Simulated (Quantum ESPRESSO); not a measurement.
# KBr (Fm-3m): phonons by level of theory, part 2 of 4

Aim: how far do the phonons of KBr (Fm-3m) hang on the functional and the potentials?

Quantum ESPRESSO 7.5; DFT LDA, scalar-relativistic, plane waves, PseudoDojo norm-conserving pseudopotentials.

So far. Step 2 (A first look): A gap of 4.0 eV opens on this mesh, so the crystal is taken as an insulator; the start stands at -1.7 GPa. Step 4 (Self-consistent run for the response): The cell stands at -0.005 GPa, close enough for phonons.

## (5) Linear response at Γ

At q = 0 one unit cell holds all displacements; symmetry groups them into irreducible representations that are solved one by one. The response to a field gives ε∞ and the Born charges, which polar modes need.

Input file ph.in:

```
phonons
&inputph
   prefix = 'x'
   outdir = './tmp'
   fildyn = 'g.dyn'
   tr2_ph = 1.0d-18
   epsil = .true.
/
0.000000000000 0.000000000000 0.000000000000
```

Launch:

```
$ OMP_NUM_THREADS=1 mpirun -n 4 ph.x -nk 4 -in ph.in > ph.out
```

Output:

```text
[banners, grids, parts of the stress and lines that vanish by symmetry left out]
[banner, memory and clock lines left out]
Program PHONON v.7.5

     ./tmp/x.save/

     IMPORTANT: XC functional enforced from input :
     Exchange-correlation= PW
                           (   1   4   0   0   0   0   0)
     Any further DFT definition will be discarded
     Please, verify this is what you really want

     G-vector sticks info

     Reading collected, re-writing distributed wavefunctions in ./tmp/

     Number and degeneracy of irreps per q-point
       N         xq(1)         xq(2)         xq(3)   N irreps
       1   0.000000000   0.000000000   0.000000000       2
        3   3

     Calculation of q =    0.0000000   0.0000000   0.0000000

     phonons

     bravais-lattice index     =            0
     lattice parameter (alat)  =       8.5117  a.u.
     unit-cell volume          =     436.0406 (a.u.)^3
     number of atoms/cell      =            2
     number of atomic types    =            2
     kinetic-energy cut-off    =      72.0000  Ry
     charge density cut-off    =     288.0000  Ry
     convergence threshold     =      1.0E-18
     beta                      =       0.7000
     number of iterations used =            4
     Exchange-correlation= PW
                           (   1   4   0   0   0   0   0)

     celldm(1)=    8.51165  celldm(2)=    0.00000  celldm(3)=    0.00000
     celldm(4)=    0.00000  celldm(5)=    0.00000  celldm(6)=    0.00000

     crystal axes: (cart. coord. in units of alat)
               a(1) = (  0.0000  0.7071  0.7071 )
               a(2) = (  0.7071  0.0000  0.7071 )
               a(3) = (  0.7071  0.7071  0.0000 )

     reciprocal axes: (cart. coord. in units 2 pi/alat)
               b(1) = ( -0.7071  0.7071  0.7071 )
               b(2) = (  0.7071 -0.7071  0.7071 )
               b(3) = (  0.7071  0.7071 -0.7071 )

     Atoms inside the unit cell:

     Cartesian axes

     site n.  atom      mass           positions (alat units)
        1  K      39.0983   tau(    1) = (    0.00000    0.00000    0.00000  )
        2  Br     79.9040   tau(    2) = (    0.70711    0.70711    0.70711  )

     Computing dynamical matrix for
                    q = (   0.0000000   0.0000000   0.0000000 )

     49 Sym.Ops. (with q -> -q+G )

     G cutoff =  528.5192  (  35845 G-vectors)     FFT grid: ( 45, 45, 45)
     number of k points=    16
                       cart. coord. in units 2pi/alat
        k(    1) = (   0.0000000   0.0000000   0.0000000), wk =   0.0092593
        k(    2) = (   0.1178511   0.1178511  -0.1178511), wk =   0.0740741
        k(    3) = (   0.2357023   0.2357023  -0.2357023), wk =   0.0740741
        [... further k-points left out ...]

     PseudoPot. # 1 for K  read from file:
     ./pseudo/K.upf
     Pseudo is Norm-conserving + core correction, Zval =  9.0
     Using radial grid of 2170 points,  6 beta functions with:
                l(1) =   0
                l(2) =   0
                l(3) =   1
                l(4) =   1
                l(5) =   2
                l(6) =   2

     PseudoPot. # 2 for Br read from file:
     ./pseudo/Br.upf
     Pseudo is Norm-conserving + core correction, Zval =  7.0
     Using radial grid of 1084 points,  6 beta functions with:
                l(1) =   0
                l(2) =   0
                l(3) =   1
                l(4) =   1
                l(5) =   2
                l(6) =   2

     Mode symmetry, O_h (m-3m)  point group:

     Electric field:
     Dielectric constant
     Born effective charges as d Force / d E

     Atomic displacements:
     There are    2 irreducible representations

     Representation     1      3 modes -  To be done

     Representation     2      3 modes -  To be done

     Alpha used in Ewald sum =   2.8000

     Electric Fields Calculation

      iter #   1   av.it.:   7.0
      thresh= 1.000E-02 alpha_mix =  0.700 |ddv_scf|^2 =  1.182E-07

      iter #   2   av.it.:  12.1
      thresh= 3.438E-05 alpha_mix =  0.700 |ddv_scf|^2 =  1.096E-08

      iter #   3   av.it.:  12.0
      thresh= 1.047E-05 alpha_mix =  0.700 |ddv_scf|^2 =  6.688E-11

      iter #   4   av.it.:  11.7
      thresh= 8.178E-07 alpha_mix =  0.700 |ddv_scf|^2 =  1.909E-12

      iter #   5   av.it.:  12.0
      thresh= 1.381E-07 alpha_mix =  0.700 |ddv_scf|^2 =  1.481E-13

      iter #   6   av.it.:  12.1
      thresh= 3.848E-08 alpha_mix =  0.700 |ddv_scf|^2 =  2.722E-16

      iter #   7   av.it.:  12.0
      thresh= 1.650E-09 alpha_mix =  0.700 |ddv_scf|^2 =  1.770E-17

      iter #   8   av.it.:  11.8
      thresh= 4.208E-10 alpha_mix =  0.700 |ddv_scf|^2 =  9.027E-20

     End of electric fields calculation

          Dielectric constant in cartesian axis

          (       2.766023354       0.000000000      -0.000000000 )
          (       0.000000000       2.766023354       0.000000000 )
          (      -0.000000000      -0.000000000       2.766023354 )

          Effective charges (d Force / dE) in cartesian axis without acoustic sum rule applied (asr)

           atom    1  K     Mean Z*:        1.10168
      Ex  (        1.10168       -0.00000       -0.00000 )
      Ey  (       -0.00000        1.10168       -0.00000 )
      Ez  (       -0.00000       -0.00000        1.10168 )
           atom    2  Br    Mean Z*:       -1.10422
      Ex  (       -1.10422       -0.00000        0.00000 )
      Ey  (        0.00000       -1.10422       -0.00000 )
      Ez  (        0.00000       -0.00000       -1.10422 )

          Effective charges Sum: Mean:       -0.00254
             -0.00254       -0.00000       -0.00000
             -0.00000       -0.00254       -0.00000
             -0.00000       -0.00000       -0.00254

          Effective charges (d Force / dE) in cartesian axis with asr applied:
           atom    1  K     Mean Z*:        1.10295
      E*x (        1.10295        0.00000       -0.00000 )
      E*y (       -0.00000        1.10295       -0.00000 )
      E*z (       -0.00000       -0.00000        1.10295 )
           atom    2  Br    Mean Z*:       -1.10295
      E*x (       -1.10295       -0.00000        0.00000 )
      E*y (        0.00000       -1.10295        0.00000 )
      E*z (        0.00000        0.00000       -1.10295 )

     Representation #   1 modes #   1   2   3

     Self-consistent Calculation

      iter #   1   av.it.:   6.0
      thresh= 1.000E-02 alpha_mix =  0.700 |ddv_scf|^2 =  1.269E-07

      iter #   2   av.it.:  12.0
      thresh= 3.562E-05 alpha_mix =  0.700 |ddv_scf|^2 =  1.433E-08

      iter #   3   av.it.:  11.9
      thresh= 1.197E-05 alpha_mix =  0.700 |ddv_scf|^2 =  1.994E-10

      iter #   4   av.it.:  12.4
      thresh= 1.412E-06 alpha_mix =  0.700 |ddv_scf|^2 =  1.221E-11

      iter #   5   av.it.:  12.2
      thresh= 3.494E-07 alpha_mix =  0.700 |ddv_scf|^2 =  1.552E-13

      iter #   6   av.it.:  12.0
      thresh= 3.939E-08 alpha_mix =  0.700 |ddv_scf|^2 =  5.945E-16

[...]
End of self-consistent calculation

     Convergence has been achieved

     Representation #   2 modes #   4   5   6

     Self-consistent Calculation

[...]
iter #   2   av.it.:  12.6
      thresh= 7.127E-05 alpha_mix =  0.700 |ddv_scf|^2 =  8.832E-08

      iter #   3   av.it.:  12.6
      thresh= 2.972E-05 alpha_mix =  0.700 |ddv_scf|^2 =  6.821E-10

      iter #   4   av.it.:  12.2
      thresh= 2.612E-06 alpha_mix =  0.700 |ddv_scf|^2 =  1.480E-11

      iter #   5   av.it.:  12.5
      thresh= 3.846E-07 alpha_mix =  0.700 |ddv_scf|^2 =  3.538E-13

      iter #   6   av.it.:  12.6
      thresh= 5.948E-08 alpha_mix =  0.700 |ddv_scf|^2 =  7.563E-16

      iter #   7   av.it.:  12.2
      thresh= 2.750E-09 alpha_mix =  0.700 |ddv_scf|^2 =  2.419E-17

      iter #   8   av.it.:  12.7
      thresh= 4.918E-10 alpha_mix =  0.700 |ddv_scf|^2 =  1.849E-20

     End of self-consistent calculation

     Convergence has been achieved

     Number of q in the star =    1
     List of q in the star:
          1   0.000000000   0.000000000   0.000000000

          Dielectric constant in cartesian axis

          (       2.766023354       0.000000000      -0.000000000 )
          (       0.000000000       2.766023354       0.000000000 )
          (      -0.000000000      -0.000000000       2.766023354 )

          Effective charges (d Force / dE) in cartesian axis without acoustic sum rule applied (asr)

           atom    1  K     Mean Z*:        1.10168
      Ex  (        1.10168       -0.00000       -0.00000 )
      Ey  (       -0.00000        1.10168       -0.00000 )
      Ez  (       -0.00000       -0.00000        1.10168 )
           atom    2  Br    Mean Z*:       -1.10422
      Ex  (       -1.10422       -0.00000        0.00000 )
      Ey  (        0.00000       -1.10422       -0.00000 )
      Ez  (        0.00000       -0.00000       -1.10422 )

          Effective charges Sum: Mean:       -0.00254
             -0.00254       -0.00000       -0.00000
             -0.00000       -0.00254       -0.00000
             -0.00000       -0.00000       -0.00254

          Effective charges (d Force / dE) in cartesian axis with asr applied:
           atom    1  K     Mean Z*:        1.10295
      E*x (        1.10295        0.00000       -0.00000 )
      E*y (       -0.00000        1.10295       -0.00000 )
      E*z (       -0.00000       -0.00000        1.10295 )
           atom    2  Br    Mean Z*:       -1.10295
      E*x (       -1.10295       -0.00000        0.00000 )
      E*y (        0.00000       -1.10295        0.00000 )
      E*z (        0.00000        0.00000       -1.10295 )

     Diagonalizing the dynamical matrix

     q = (    0.000000000   0.000000000   0.000000000 )

 **************************************************************************
     freq (    1) =      -0.010080 [THz] =      -0.336238 [cm-1]
     freq (    2) =      -0.010080 [THz] =      -0.336238 [cm-1]
     freq (    3) =      -0.010080 [THz] =      -0.336238 [cm-1]
     freq (    4) =       3.899210 [THz] =     130.063650 [cm-1]
     freq (    5) =       3.899210 [THz] =     130.063650 [cm-1]
     freq (    6) =       3.899210 [THz] =     130.063650 [cm-1]
 **************************************************************************

     Mode symmetry, O_h (m-3m)  point group:

     freq (   1-   3) =         -0.3  [cm-1]   --> T_1u G_15  G_4- I
     freq (   4-   6) =        130.1  [cm-1]   --> T_1u G_15  G_4- I
```

Elapsed: 2.2 min, on 4 MPI ranks of Intel Xeon at 2.70GHz, shared host.

Read from the output:

```yaml
miss_of_the_charge_sum_rule: 0.002540 e
largest_acoustic_frequency_at_the_zone_centre_before_the_sum_rule: -0.34 cm⁻¹
highest_optical_zone_centre_mode_no_lo_to_term: 130.1 cm⁻¹
lowest_optical_zone_centre_mode: 130.1 cm⁻¹
mean_high_frequency_dielectric_constant: 2.766
largest_born_charge_in_size_third_of_the_trace: 1.104 e
```

Born charge (rows field, columns displacement), before the sum rule (e), principal values of the symmetric part by kind of site:

```csv
atom,atoms with these values,low,middle,high,mean
K1,1,1.10,1.10,1.10,1.10
Br2,1,-1.10,-1.10,-1.10,-1.10
```

In full for Br2:

```
-1.10  0.00  0.00
 0.00 -1.10  0.00
 0.00  0.00 -1.10
```

High-frequency dielectric tensor:

```
2.77 0.00 0.00
0.00 2.77 0.00
0.00 0.00 2.77
```

The acoustic modes at Γ come out as far as 0.3 cm⁻¹ from zero, where they should vanish, a small numerical error; the Born charges miss their sum rule by 0.0025 e, which is good.

## (6) Zone-centre analysis

A rigid shift of the crystal must cost nothing, but grids and finite bases break this; the acoustic sum rule is imposed before the matrix is diagonalised again. With Born charges the intensities follow, and the static dielectric tensor.

Input file dynmat.in:

```
&input
   fildyn = 'g.dyn'
   asr = 'simple'
   fileig = 'dynmat.eig'
   lperm = .true.
/
```

Launch:

```
$ dynmat.x -in dynmat.in > dynmat.out
```

Output:

```text
[banner, memory and clock lines left out]
Program DYNMAT v.7.5

     Reading Dynamical Matrix from file g.dyn
     ...Force constants read
     ...epsilon and Z* read
     A direction for q was not specified:TO-LO splitting will be absent

     Polarizability (A^3 units)
     multiply by 0.629456 for Clausius-Mossotti correction
         9.080650    0.000000   -0.000000
         0.000000    9.080650   -0.000000
        -0.000000    0.000000    9.080650

     IR activities are in (D/A)^2/amu units

# mode   [cm-1]    [THz]      IR
    1     -0.00   -0.0000    0.0000
    2     -0.00   -0.0000    0.0000
    3      0.00    0.0000    0.0000
    4    130.06    3.8992    1.0691
    5    130.06    3.8992    1.0691
    6    130.06    3.8992    1.0691

Electronic dielectric permittivity tensor (relative, adimensional)
         2.766023    0.000000   -0.000000
         0.000000    2.766023   -0.000000
        -0.000000    0.000000    2.766023

 ... with zone-center polar mode contributions
         4.852049   -0.000000    0.000000
        -0.000000    4.852049    0.000000
         0.000000    0.000000    4.852049
```

The job ended after 0.73 s (1 thread).

Numbers from this step:

| Item | Value |
| --- | --- |
| mean static dielectric constant | 4.852 |

Unit eigenvectors of the mass-weighted matrix after the sum rule; no LO-TO term. The modes at Γ (shares of kinetic energy by element, %):

```csv
mode,frequency (cm⁻¹),symmetry,K %,Br %
1,0.0,acoustic,33,67
2,0.0,acoustic,33,67
3,0.0,acoustic,33,67
4,130.1,T1u,67,33
5,130.1,T1u,67,33
6,130.1,T1u,67,33
```

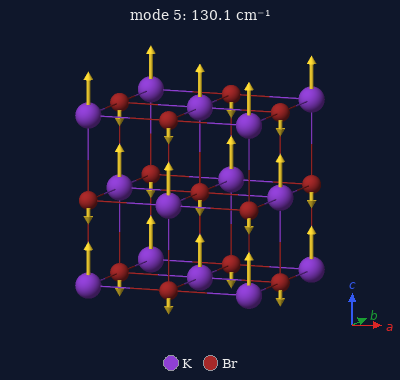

Displacement patterns of mode 5 at Γ; arrows are exaggerated. Some periodic images of atoms are drawn too.

Degenerate modes summed, no LO-TO term. Lines of the infrared spectrum (strongest = 100):

```csv
position (cm⁻¹),lines merged,label,"IR intensity, relative"
130,3,T1u,100
```

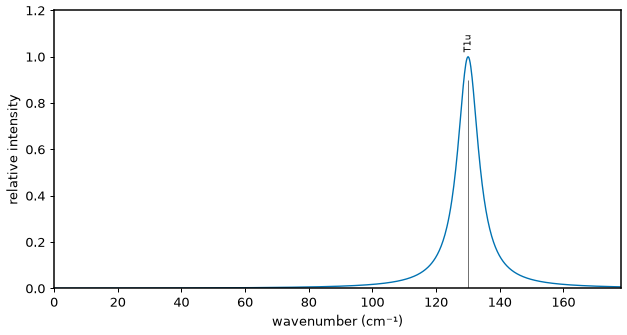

The infrared spectrum, broadened with Lorentzians of width 8 cm⁻¹; bars mark the lines.

Static dielectric tensor (ions relaxed, fixed cell):

```
4.85 0.00 0.00
0.00 4.85 0.00
0.00 0.00 4.85
```

The rule moves no optical mode by more than 0.1 cm⁻¹.

## (7) The LO-TO splitting (1 0 0)

A longitudinal polar mode sets up a macroscopic field that stiffens it; the term hangs on the direction from which q goes to zero.

Input file dynmat.in:

```
&input
   fildyn = 'g.dyn'
   asr = 'simple'
   fileig = 'dynmat.eig'
   q(1) = 1.0
   q(2) = 0.0
   q(3) = 0.0
/
```

Launch:

```
$ dynmat.x -in dynmat.in > dynmat.out
```

Output:

```text
[banner, memory and clock lines left out]
Program DYNMAT v.7.5

     Reading Dynamical Matrix from file g.dyn
     ...Force constants read
     ...epsilon and Z* read

     Polarizability (A^3 units)
     multiply by 0.629456 for Clausius-Mossotti correction
         9.080650    0.000000   -0.000000
         0.000000    9.080650   -0.000000
        -0.000000    0.000000    9.080650

     IR activities are in (D/A)^2/amu units

# mode   [cm-1]    [THz]      IR
    1     -0.00   -0.0000    0.0000
    2     -0.00   -0.0000    0.0000
    3      0.00    0.0000    0.0000
    4    130.06    3.8992    1.0691
    5    130.06    3.8992    1.0691
    6    172.26    5.1643    1.0691
```

Wall time 0.73 s (1 thread).

Read from the output:

| Quantity | Value |
| --- | --- |
| highest mode moved by the LO-TO term | 172.3 cm⁻¹ |

Zone-centre frequencies as printed; negative means imaginary. Modes:

```csv
mode,frequency (cm⁻¹)
1,0
2,0
3,0
4,130.1
5,130.1
6,172.3
```

The field moves one mode, from 130 to 172 cm⁻¹; the others stay.

## (8) Relaxation, PBE, PseudoDojo NC

Each level has its own equilibrium cell, and frequencies belong to that cell.

The potential files change with the level, under the same file names as before.

This step: DFT PBE, scalar-relativistic, plane waves, PseudoDojo norm-conserving pseudopotentials (Quantum ESPRESSO 7.5).

Input file relax.in:

```
&control
   calculation = 'vc-relax'
   prefix = 'x'
   outdir = './tmp'
   pseudo_dir = './pseudo'
   tprnfor = .true.
   tstress = .true.
   forc_conv_thr = 2.0d-05
   etot_conv_thr = 1.0d-07
   nstep = 40
/
&system
   ibrav = 0
   nat = 2
   ntyp = 2
   ecutwfc = 89
   occupations = 'fixed'
   nbnd = 10
/
&electrons
   conv_thr = 1.0d-11
   mixing_beta = 0.7
   electron_maxstep = 100
/
&ions
/
&cell
   press_conv_thr = 0.2
/
ATOMIC_SPECIES
 K      39.0983  K.upf
 Br     79.9040  Br.upf
CELL_PARAMETERS angstrom
     0.000000000    3.184931703    3.184931703
     3.184931703    0.000000000    3.184931703
     3.184931703    3.184931703    0.000000000
ATOMIC_POSITIONS crystal
 K      0.000000000   0.000000000   0.000000000
 Br     0.500000000   0.500000000   0.500000000
K_POINTS automatic
 6 6 6 0 0 0
```

Launch:

```
$ OMP_NUM_THREADS=1 mpirun -n 4 pw.x -nk 4 -in relax.in > relax.out
```

Output:

```text
[banners, grids, parts of the stress and lines that vanish by symmetry left out]
[banner, memory and clock lines left out]
Program PWSCF v.7.5

[...]
kinetic-energy cutoff     =      89.0000  Ry
     charge density cutoff     =     356.0000  Ry
     scf convergence threshold =      1.0E-11
[...]
energy convergence thresh.=      1.0E-07
     force convergence thresh. =      2.0E-05
     press convergence thresh. =      2.0E-01
     Exchange-correlation= PBE
                           (   1   4   3   4   0   0   0)
[...]
48 Sym. Ops., with inversion, found
[...]
number of k points=    16
[...]
End of self-consistent calculation
[...]
highest occupied, lowest unoccupied level (ev):     1.8970    6.6390
!    total energy              =     -91.83050163 Ry
[...]
convergence has been achieved in  10 iterations
[...]
scf convergence threshold =      1.0E-13
[...]
press convergence thresh. =      2.0E-01
     Exchange-correlation= PBE
                           (   1   4   3   4   0   0   0)
[...]
48 Sym. Ops., with inversion, found
[...]
number of k points=    16
[...]
c_bands:  1 eigenvalues not converged
     c_bands:  1 eigenvalues not converged
     c_bands:  1 eigenvalues not converged
[...]
End of self-consistent calculation
[...]
highest occupied, lowest unoccupied level (ev):     0.8078    5.1216
!    total energy              =     -91.83681879 Ry
[...]
convergence has been achieved in  11 iterations
[...]
atom    1 type  1   force =     0.00000000   -0.00000000   -0.00000000
     atom    2 type  2   force =    -0.00000000    0.00000000    0.00000000
     Total force =     0.000000     Total SCF correction =     0.000000
[...]
total   stress  (Ry/bohr**3)                   (kbar)     P=       -0.00
[...]
XML data file, charge density, pseudopotentials, collected wavefunctions
```

Elapsed: 92 s, on 4 MPI ranks.

The steps of the relaxation:

```csv
step,energy less that of the first step (eV),largest force (eV/Å),pressure (GPa),volume (Å³)
1,0.0000,0.0000,2.98,64.61
2,-0.0172,0.0000,2.59,65.60
3,-0.0335,0.0000,2.19,66.70
4,-0.0535,0.0000,1.64,68.37
5,-0.0738,0.0000,0.93,70.93
6,-0.0856,0.0000,0.13,74.59
7,-0.0858,0.0000,0.01,75.23
8,-0.0858,0.0000,0.00,75.31
9,-0.0858,0.0000,0.00,75.31
10,-0.0859,0.0000,0.00,75.31
```

```csv
"conventional cell, symmetrised",before,after,change
a (Å),6.370,6.703,+5.2 %
b (Å),6.370,6.703,+5.2 %
c (Å),6.370,6.703,+5.2 %
volume (Å³/atom),32.31,37.65,+16.6 %
```

The relaxed structure:

```xyz
2
Lattice="0.0000 3.3517 3.3517 3.3517 0.0000 3.3517 3.3517 3.3517 0.0000" Properties=species:S:1:pos:R:3 pbc="T T T"
K     0.0000    0.0000    0.0000
Br    3.3517    3.3517    3.3517
```

This step gave:

| Property | Result |
| --- | --- |
| volume per atom | 37.65 Å³ |
| pressure | 0 GPa |
| gap on the k-mesh | 4.314 eV |

The volume changes by +16.6 % from the cell with which this run began.

## (9) Ground state, PBE, PseudoDojo NC

Input file scf.in:

```
&control
   calculation = 'scf'
   prefix = 'x'
   outdir = './tmp'
   pseudo_dir = './pseudo'
   tprnfor = .true.
   tstress = .true.
/
&system
   ibrav = 0
   nat = 2
   ntyp = 2
   ecutwfc = 74.0
   occupations = 'fixed'
   nbnd = 10
/
&electrons
   conv_thr = 1.0d-12
   mixing_beta = 0.7
   electron_maxstep = 100
/
ATOMIC_SPECIES
 K      39.0983  K.upf
 Br     79.9040  Br.upf
CELL_PARAMETERS angstrom
     0.000000000    3.351746152    3.351746152
     3.351746152    0.000000000    3.351746152
     3.351746152    3.351746152    0.000000000
ATOMIC_POSITIONS crystal
 K      0.000000000   0.000000000   0.000000000
 Br     0.500000000   0.500000000   0.500000000
K_POINTS automatic
 6 6 6 0 0 0
```

Launch:

```
$ OMP_NUM_THREADS=1 mpirun -n 4 pw.x -nk 4 -in scf.in > scf.out
```

Output:

```text
[banners, grids, parts of the stress and lines that vanish by symmetry left out]
[banner, memory and clock lines left out]
Program PWSCF v.7.5

[...]
kinetic-energy cutoff     =      74.0000  Ry
     charge density cutoff     =     296.0000  Ry
     scf convergence threshold =      1.0E-12
[...]
Exchange-correlation= PBE
                           (   1   4   3   4   0   0   0)
[...]
48 Sym. Ops., with inversion, found
[...]
number of k points=    16
[...]
End of self-consistent calculation
[...]
highest occupied, lowest unoccupied level (ev):     0.8078    5.1216
!    total energy              =     -91.83680475 Ry
[...]
convergence has been achieved in  11 iterations
[...]
atom    1 type  1   force =     0.00000000    0.00000000   -0.00000000
     atom    2 type  2   force =     0.00000000    0.00000000    0.00000000
     Total force =     0.000000     Total SCF correction =     0.000000
[...]
total   stress  (Ry/bohr**3)                   (kbar)     P=       -0.01
[...]
XML data file, charge density, pseudopotentials, collected wavefunctions
```

Elapsed: 13 s, on 4 MPI ranks.

Read from the output:

| Item | Value |
| --- | --- |
| pressure | -0.001 GPa |

(Continued in part 3 of 4.)

[Host names and launcher messages were left out of these logs when they were recorded.]

[Logs are printed without paths, hosts, clocks, repeated set-up lines and the standing remarks that a program may print on its own settings, such as how far it seeks lower states.]

[Hosts, paths, dates, database ids (printed as entryN), source tags and the programs' standing remarks are cut or masked in the printed files.]
